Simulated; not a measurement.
# Monolayer LiC₁₂: bands and energy distribution curves

A single sheet of LiC₁₂, cut from the crystal (space group P6/mmm), with relaxed atoms (a = 4.251 Å in the plane). On the left, the states along lines of the zone; on the right, cuts at fixed wave vector, each scaled to its own maximum. Computed with LDA (a plane-wave cutoff of 420 eV and 12 × 12 × 1 k-points). Zero is the Fermi level.

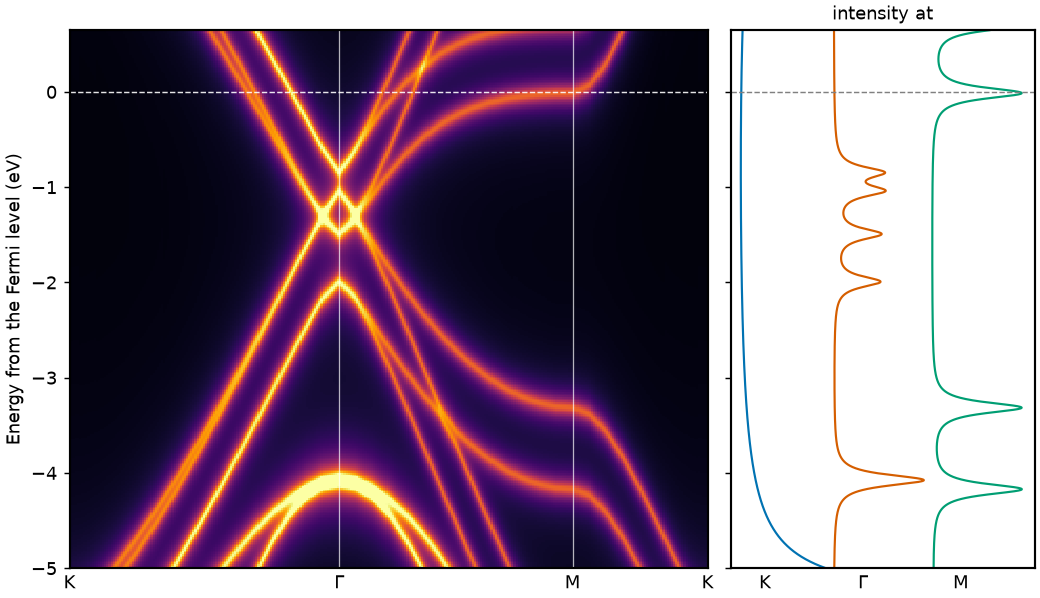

Bands cross the Fermi level on this path, so the sheet is a metal in this calculation. The curve at Γ has its uppermost filled peaks at −0.85, −1.04, −1.49 and −1.99 eV.

For this picture levels are drawn 140 meV wide (full width at half height), and joined by number between the computed points, so a crossing can look like a narrow gap; bright means much weight. Kohn–Sham levels stand in for the energies that photoemission would measure, and matrix elements, which fade or hide some bands in a real spectrum, are left out. Photoemission itself sees only the part below zero. Whether LiC₁₂ takes this crystal structure at room conditions isn't tested here. Spin–orbit coupling is left out.

Measured cost: 8.1 s on 4 threads of Intel Xeon Platinum 8488C (Sapphire Rapids), shared host (SCF, states at listed k-points, fields at the nuclei and DOS, LDA, LiC12, 13 atoms, k-mesh 12×12×1, cutoff 420 eV).
